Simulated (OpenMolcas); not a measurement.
**Energy and gradient calculation, with input and output: CH3 (part 1 of 3)**

The run: energy and gradient calculation of CH3, multiplicity 2, SMILES [CH3]. Method and program: PBE/cc-pVTZ, UKS (OpenMolcas 26.06).

The geometry comes from this level: PBE0-D4/def2-TZVP.

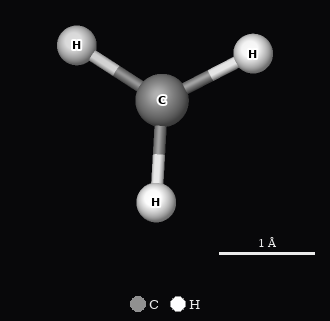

**Figure 1.** The input geometry (ball-and-stick view, seen on its broad side).

Key numbers:

| quantity | value |
| --- | --- |
| outcome | converged |
| total energy | −39.787622 hartree |
| basis functions | 72 |
| largest force | 0.218 eV/Å |
| ⟨S²⟩ | 0.754 |
| dipole moment | 0.00 debye |
| hardware | 1 thread of Arm Neoverse V2, 24 GiB of memory available, shared host |
| wall time | 18 s |
| peak memory | 0.42 GiB |

Input file:
```
&gateway
  baslib
  $CurrDir
  coord
  struct.xyz
  basis
  cc-pVTZ
  group
  NoSym

&seward
  gridinput
  Grid=UltraFine
  End of Grid

&scf
  uhf
  spin
  2
  ksdft
  PBE
  thresholds
  1e-10 1e-07 1e-07 1e-05
  prorbitals
  1 2

&alaska
```

File struct.xyz:
```
4

C      0.000000     0.000000     0.000000
H      0.091200     0.901900     0.587200
H     -0.883200    -0.167600    -0.598700
H      0.792000    -0.734300     0.011400
```

Command:
```bash
export MOLCAS_MEM=1860
pymolcas calc.input > calc.log
```

Output:
```
--- Start Module: gateway ---

                                              &GATEWAY

                       available to each process: 1.9 GB of memory, 1 thread

 Basis Set     1 Label: C.CC-PVTZ
 Basis set is read from library:.
 basistype.tbl is not found

 Basis Set     2 Label: H.CC-PVTZ
 Basis set is read from library:.
 basistype.tbl is not found

++    Symmetry information:
      ---------------------

                    Character Table for C1

                             E
                    a        1  x, y, xy, Rz, z, xz, Ry, yz, Rx, I
--

++    Basis set information:
      ----------------------

      Basis set label: C.CC-PVTZ.........

      Electronic valence basis set:
      ------------------
      Associated Effective Charge   6.000000 au
      Associated Actual Charge      6.000000 au
      Nuclear Model: Point charge

      Shell  nPrim  nBasis  Cartesian Spherical Contaminant
         s      10       4        X
         p       5       3        X
         d       2       2                 X
         f       1       1                 X

      Basis set label: H.CC-PVTZ.........

      Electronic valence basis set:
      ------------------
      Associated Effective Charge   1.000000 au
      Associated Actual Charge      1.000000 au
      Nuclear Model: Point charge

      Shell  nPrim  nBasis  Cartesian Spherical Contaminant
         s       5       3        X
         p       2       2        X
         d       1       1                 X
--

++    Molecular structure info:
      -------------------------

                    ************************************************
                    **** Cartesian Coordinates / bohr, angstrom ****
                    ************************************************

     Center  Label                x              y              z                     x              y              z
        1      C1               0.000000       0.000000       0.000000              0.000000       0.000000       0.000000
        2      H2               0.172343       1.704344       1.109647              0.091200       0.901900       0.587200
        3      H3              -1.669006      -0.316718      -1.131379             -0.883200      -0.167600      -0.598700
        4      H4               1.496663      -1.387626       0.021543              0.792000      -0.734300       0.011400

                    ***************************************
                    *    InterNuclear Distances / bohr    *
                    ***************************************

               1 C1            2 H2            3 H3            4 H4
    1 C1       0.000000
    2 H2       2.041031        0.000000
    3 H3       2.041056        3.535174        0.000000
    4 H4       2.041071        3.535261        3.535185        0.000000

                    *******************************************
                    *    InterNuclear Distances / angstrom    *
                    *******************************************

               1 C1            2 H2            3 H3            4 H4
    1 C1       0.000000
    2 H2       1.080067        0.000000
    3 H3       1.080080        1.870734        0.000000
    4 H4       1.080088        1.870780        1.870739        0.000000

                    **************************************
                    *    Valence Bond Angles / degree    *
                    **************************************
                          Atom centers                 Phi
                      2 H2       1 C1       3 H3       120.00
                      2 H2       1 C1       4 H4       120.00
                      3 H3       1 C1       4 H4       120.00
--

            Nuclear Potential Energy              9.66758538 au

--- Stop Module: gateway /rc=_RC_ALL_IS_WELL_ ---

--- Start Module: seward ---

                                              &SEWARD

                       available to each process: 1.9 GB of memory, 1 thread

               SEWARD will generate:
                  Multipole Moment integrals up to order  2
                  Kinetic Energy integrals
                  Nuclear Attraction integrals (point charge)
                  One-Electron Hamiltonian integrals
                  Velocity integrals
                  Orbital angular momentum around (  0.0000  -0.0000  -0.0000 )
                  Velocity quadrupole around (  0.0000  -0.0000  -0.0000 )
                  Two-Electron Repulsion integrals

                   Integrals are discarded if absolute value <: 1.00E-14
                   Integral cutoff threshold is set to       <: 1.00E-16

            Nuclear Potential Energy              9.66758538 au

      Basis set specifications :
      Symmetry species         a
      Basis functions           72

--- Stop Module: seward /rc=_RC_ALL_IS_WELL_ ---
--- Module seward spent 1 second ---

--- Start Module: scf ---

                                                &SCF

                       available to each process: 1.9 GB of memory, 1 thread

++    Input section:
      --------------

      Header of the integral files:

      Cartesian coordinates in angstrom:
      -----------------------------------------------------
      No.  Label        X            Y            Z
      -----------------------------------------------------
       1   C1         0.00000000   0.00000000   0.00000000
       2   H2         0.09120000   0.90190000   0.58720000
       3   H3        -0.88320000  -0.16760000  -0.59870000
       4   H4         0.79200000  -0.73430000   0.01140000
      -----------------------------------------------------
      Nuclear repulsion energy =    9.66758538
--

++    Orbital specifications:
      -----------------------

      Symmetry species               1
                                     a
      Frozen orbitals                0
      Occupied orbitals alpha        5
      Occupied orbitals beta         4
      Secondary orbitals alpha      67
      Secondary orbitals beta       68
      Deleted orbitals               0
      Total number of orbitals      72
      Number of basis functions     72
--

      Molecular charge                           0.000

      Numerical integration parameters
      --------------------------------
      Radial quadrature type:                         MHL
      Size of radial grid:                            99
      Lebedev angular grid:                           41
      Angular grid pruned with the crowding factor:  1.00E+10
                                 and fading factor:  1.00E+01
      Screening threshold for integral computation:   1.00E-11
      Radial quadrature accuracy:                     1.00E-25
      Maximum batch size:                             128
      AO values are stored on disk
      The same grid will be used for all iterations.

      DFT functional specifications
      -----------------------------
      Using Libxc version: 6.2.2
      Please cite the following reference:
      S. Lehtola, C. Steigemann, M. J.T. Oliveira, and M. A.L. Marques.,  SoftwareX 7, 1–5 (2018) doi:10.1016/j.softx.2017.11.002

      * Perdew, Burke & Ernzerhof
        - J. P. Perdew, K. Burke, and M. Ernzerhof.,  Phys. Rev. Lett. 77, 3865 (1996) doi:10.1103/PhysRevLett.77.3865
        - J. P. Perdew, K. Burke, and M. Ernzerhof.,  Phys. Rev. Lett. 78, 1396 (1997) doi:10.1103/PhysRevLett.78.1396
      * Perdew, Burke & Ernzerhof
        - J. P. Perdew, K. Burke, and M. Ernzerhof.,  Phys. Rev. Lett. 77, 3865 (1996) doi:10.1103/PhysRevLett.77.3865
        - J. P. Perdew, K. Burke, and M. Ernzerhof.,  Phys. Rev. Lett. 78, 1396 (1997) doi:10.1103/PhysRevLett.78.1396

++    Optimization specifications:
      ----------------------------

      SCF Algorithm: Conventional USCF
      D(i)-D(i-1) density differences are used
      Number of density matrices in core                 5
      Maximum number of NDDO SCF iterations            400
      Maximum number of HF SCF iterations              400
      Threshold for SCF energy change             1.00E-10
      Threshold for density matrix                1.00E-07
      Threshold for Fock matrix                   1.00E-07
      Threshold for linear dependence             1.00E-09
      Threshold at which DIIS is turned on        1.50E-01
      Maximum depth in the DIIS procedure                5
      Maximum depth in the BFGS Hessian update          30
      Threshold at which QNR/C2DIIS is turned on  7.50E-02
      Threshold for Norm(delta) (QNR/C2DIIS)      1.00E-05
      All orbitals punched on: UHFORB
--

      Input vectors read from INPORB
      Orbital file label: *Guess orbitals

++ Convergence information
                               UHF PBE        iterations: Energy and convergence statistics

Iter     Tot. PBE        One-elec.       Two-elec.     Energy      Max Dij or  Max Fij      DNorm      TNorm      AccCon     Time
         Energy          Energy          Energy        Change      Delta Norm                                                in Sec.
   1   -39.697170494   -76.968938111    27.604182241   0.00E+00    3.56E-01*   1.17E-01*    4.61E+00   5.07E+01   None         2.
   2   -39.744288418   -79.287818528    29.875944734  -4.71E-02*   3.12E-01*   7.01E-02*    3.08E+00   5.26E+01   EDIIS        1.
   3   -39.756352453   -77.034056320    27.610118491  -1.21E-02*   1.53E-02*   3.31E-02*    1.40E+00   5.08E+01   EDIIS        1.
   4   -39.787327783   -78.172805507    28.717892348  -3.10E-02*   1.95E-03*   2.80E-03*    1.26E-01   5.17E+01   c2DIIS       1.
   5   -39.787621192   -78.079504802    28.624298234  -2.93E-04*   1.80E-03*   1.62E-04*    2.36E-02   5.16E+01   QNRc2DIIS    1.
   6   -39.787621325   -78.074207394    28.619000693  -1.33E-07*   8.34E-04*   1.91E-04*    6.92E-03   5.16E+01   QNRc2DIIS    1.
   7   -39.787621520   -78.077170219    28.621963323  -1.95E-07*   1.95E-04*   4.01E-05*    2.24E-03   5.16E+01   QNRc2DIIS    1.
   8   -39.787621533   -78.076945020    28.621738111  -1.29E-08*   3.74E-05*   3.23E-06*    8.12E-04   5.16E+01   QNRc2DIIS    1.
   9   -39.787621533   -78.076935006    28.621728097  -1.94E-10*   1.28E-06    2.01E-07*    9.98E-05   5.16E+01   QNRc2DIIS    1.
  10   -39.787621533   -78.076935292    28.621728383  -3.06E-13    3.00E-07    4.00E-08     5.85E-06   5.16E+01   QNRc2DIIS    1.

       Convergence after  10 Iterations
--

 *****************************************************************************************************************************
 *                                             SCF/KS-DFT Program, Final results                                             *
 *                                                       Final Results                                                       *
 *****************************************************************************************************************************

::    Total KS-DFT energy                             -39.7876215330
      One-electron energy                             -78.0769352919
      Two-electron energy                              28.6217283828
      Nuclear repulsion energy                          9.6675853761
      Kinetic energy (interpolated)                    39.5253078838
      Virial theorem                                    1.0066365998
      Total spin, S(S+1)                                0.7537303543
      Total spin, S                                     0.5018634410
      Max non-diagonal density matrix element           0.0000001514
      Max non-diagonal Fock matrix element              0.0000000035

      All orbitals with orbital energies smaller than  E(LUMO)+0.5 are printed

++    Molecular orbitals:
      -------------------

      Title: UKS-DFT orbitals (alpha)

      Molecular orbitals for symmetry species 1: a

      Basis set list:
        1 C1     1s                 16 C1     3d1-               31 H2     1s                 46 H3     1s                 61 H4     1s
        2 C1     1s                 17 C1     3d1-               32 H2     1s                 47 H3     1s                 62 H4     2px
        3 C1     1s                 18 C1     3d0                33 H2     1s                 48 H3     2px                63 H4     2px
        4 C1     1s                 19 C1     3d0                34 H2     2px                49 H3     2px                64 H4     2py
        5 C1     2px                20 C1     3d1+               35 H2     2px                50 H3     2py                65 H4     2py
        6 C1     2px                21 C1     3d1+               36 H2     2py                51 H3     2py                66 H4     2pz
        7 C1     2px                22 C1     3d2+               37 H2     2py                52 H3     2pz                67 H4     2pz
        8 C1     2py                23 C1     3d2+               38 H2     2pz                53 H3     2pz                68 H4     3d2-
        9 C1     2py                24 C1     4f3-               39 H2     2pz                54 H3     3d2-               69 H4     3d1-
       10 C1     2py                25 C1     4f2-               40 H2     3d2-               55 H3     3d1-               70 H4     3d0
       11 C1     2pz                26 C1     4f1-               41 H2     3d1-               56 H3     3d0                71 H4     3d1+
       12 C1     2pz                27 C1     4f0                42 H2     3d0                57 H3     3d1+               72 H4     3d2+
       13 C1     2pz                28 C1     4f1+               43 H2     3d1+               58 H3     3d2+
       14 C1     3d2-               29 C1     4f2+               44 H2     3d2+               59 H4     1s
       15 C1     3d2-               30 C1     4f3+               45 H3     1s                 60 H4     1s

  Index Energy  Occupation Coefficients ...

    1   -9.8972    1.0000          1 C1     1s     (-1.002),

    2   -0.6189    1.0000          3 C1     1s     ( 0.783),

    3   -0.3745    1.0000          9 C1     2py    (-0.646),    32 H2     1s     (-0.705),    60 H4     1s     ( 0.532),

    4   -0.3745    1.0000          6 C1     2px    ( 0.644),    46 H3     1s     (-0.714),    60 H4     1s     ( 0.507),

    5   -0.1961    1.0000          6 C1     2px    (-0.409),     9 C1     2py    (-0.429),    12 C1     2pz    ( 0.723),

    6    0.0331    0.0000          4 C1     1s     (-2.305),

    7    0.1002    0.0000          7 C1     2px    (-1.124),    47 H3     1s     (-1.849),    61 H4     1s     ( 2.222),

    8    0.1002    0.0000         33 H2     1s     (-2.350),    47 H3     1s     ( 1.498),

    9    0.2258    0.0000          7 C1     2px    ( 1.834),    13 C1     2pz    ( 1.161),    45 H3     1s     ( 1.605),

   10    0.2258    0.0000         10 C1     2py    ( 1.926),    31 H2     1s     (-1.444),    59 H4     1s     ( 1.335),

   11    0.2736    0.0000          7 C1     2px    (-0.668),    10 C1     2py    (-0.703),    12 C1     2pz    (-0.600),    13 C1     2pz    ( 1.183),

   12    0.2974    0.0000          4 C1     1s     (-1.521),

   13    0.4435    0.0000          4 C1     1s     (-7.604),

   14    0.4438    0.0000          7 C1     2px    ( 2.839),    47 H3     1s     ( 2.919),    61 H4     1s     (-2.559),

   15    0.4438    0.0000         10 C1     2py    ( 2.725),    13 C1     2pz    ( 1.592),    33 H2     1s     (-3.173),    61 H4     1s     ( 1.874),

   16    0.5163    0.0000         17 C1     3d1-   ( 0.291),    19 C1     3d0    ( 0.204),    21 C1     3d1+   (-0.238),    23 C1     3d2+   ( 0.311),
                                  35 H2     2px    (-0.170),    37 H2     2py    (-0.179),    39 H2     2pz    ( 0.302),    63 H4     2px    ( 0.179),
                                  65 H4     2py    ( 0.189),    67 H4     2pz    (-0.317),

   17    0.5164    0.0000         15 C1     3d2-   (-0.244),    19 C1     3d0    ( 0.410),    51 H3     2py    ( 0.212),    53 H3     2pz    (-0.357),

--

      All orbitals with orbital energies smaller than  E(LUMO)+0.5 are printed

++    Molecular orbitals:
      -------------------

      Title: UKS-DFT orbitals (beta)

      Molecular orbitals for symmetry species 1: a

      Basis set list:
        1 C1     1s                 16 C1     3d1-               31 H2     1s                 46 H3     1s                 61 H4     1s
        2 C1     1s                 17 C1     3d1-               32 H2     1s                 47 H3     1s                 62 H4     2px
        3 C1     1s                 18 C1     3d0                33 H2     1s                 48 H3     2px                63 H4     2px
        4 C1     1s                 19 C1     3d0                34 H2     2px                49 H3     2px                64 H4     2py
        5 C1     2px                20 C1     3d1+               35 H2     2px                50 H3     2py                65 H4     2py
        6 C1     2px                21 C1     3d1+               36 H2     2py                51 H3     2py                66 H4     2pz
        7 C1     2px                22 C1     3d2+               37 H2     2py                52 H3     2pz                67 H4     2pz
        8 C1     2py                23 C1     3d2+               38 H2     2pz                53 H3     2pz                68 H4     3d2-
        9 C1     2py                24 C1     4f3-               39 H2     2pz                54 H3     3d2-               69 H4     3d1-
       10 C1     2py                25 C1     4f2-               40 H2     3d2-               55 H3     3d1-               70 H4     3d0
       11 C1     2pz                26 C1     4f1-               41 H2     3d1-               56 H3     3d0                71 H4     3d1+
       12 C1     2pz                27 C1     4f0                42 H2     3d0                57 H3     3d1+               72 H4     3d2+
       13 C1     2pz                28 C1     4f1+               43 H2     3d1+               58 H3     3d2+
       14 C1     3d2-               29 C1     4f2+               44 H2     3d2+               59 H4     1s
       15 C1     3d2-               30 C1     4f3+               45 H3     1s                 60 H4     1s

  Index Energy  Occupation Coefficients ...

    1   -9.8835    1.0000          1 C1     1s     (-1.005),

    2   -0.5843    1.0000          3 C1     1s     ( 0.738),    32 H2     1s     ( 0.412),    46 H3     1s     ( 0.412),    60 H4     1s     ( 0.412),

    3   -0.3645    1.0000          9 C1     2py    (-0.632),    32 H2     1s     (-0.722),    60 H4     1s     ( 0.550),

    4   -0.3645    1.0000          6 C1     2px    ( 0.628),    46 H3     1s     (-0.734),    60 H4     1s     ( 0.516),

    5   -0.1021    0.0000          6 C1     2px    (-0.374),     9 C1     2py    (-0.393),    12 C1     2pz    ( 0.662),

    6    0.0436    0.0000          4 C1     1s     (-2.473),

    7    0.1043    0.0000         47 H3     1s     (-1.809),    61 H4     1s     ( 2.290),

    8    0.1043    0.0000         33 H2     1s     (-2.367),    47 H3     1s     ( 1.600),

    9    0.2323    0.0000          7 C1     2px    ( 1.782),    13 C1     2pz    ( 1.125),    45 H3     1s     ( 1.576),
```
